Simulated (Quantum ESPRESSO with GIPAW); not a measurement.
# ¹⁹F shift of NaF, calculated and measured

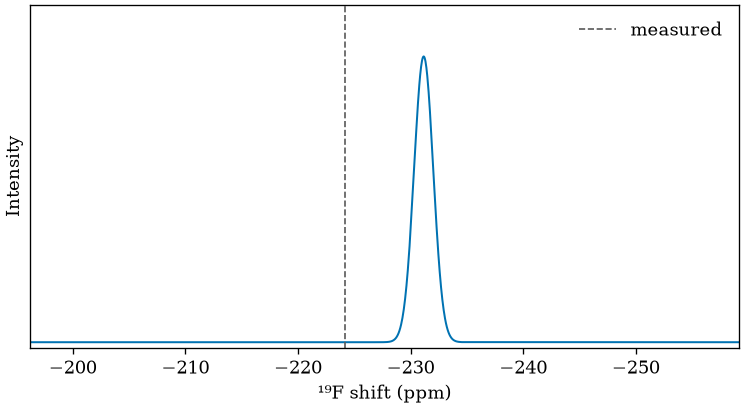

Villiaumite (NaF) in the cubic space group Fm3̄m. GIPAW with PBEsol, as programmed for Quantum ESPRESSO, gave the shielding tensors, after atoms and cell had been relaxed. A straight line, fitted to 13 measured shifts of other solids with a scatter of 7.1 ppm, turns shielding into shift; the zero is CFCl₃. The spectrum is drawn from the tensors for spinning at 40 kHz in 18.8 T, with lines 2.0 ppm wide; couplings between nuclei are left out.

All F atoms are equivalent, each with six Na at 2.31 Å.

Measured shift (dashed): −224.2 ppm, in “NMR parameters in alkali, alkaline earth and rare earth fluorides from first principle calculations” (2011, arXiv:1105.1645). The calculation misses it by 7.0 ppm.

Measured cost of this study's runs, whether or not they are used above (PBEsol, NaF, 2 atoms, k-mesh 6×6×6, cutoff 75 Ry), all on 2 MPI ranks of Arm Neoverse V1, shared host:

| program | run | wall time |
| --- | --- | --- |
| Quantum ESPRESSO's pw.x | SCF | 7.3 s |
| Quantum ESPRESSO's gipaw.x | NMR shieldings | 65 s |

Each time is that of one step. Some steps read the files of earlier runs, which need not all be listed here.

[This study's Quantum ESPRESSO runs used a patched development version (8.0dev).]
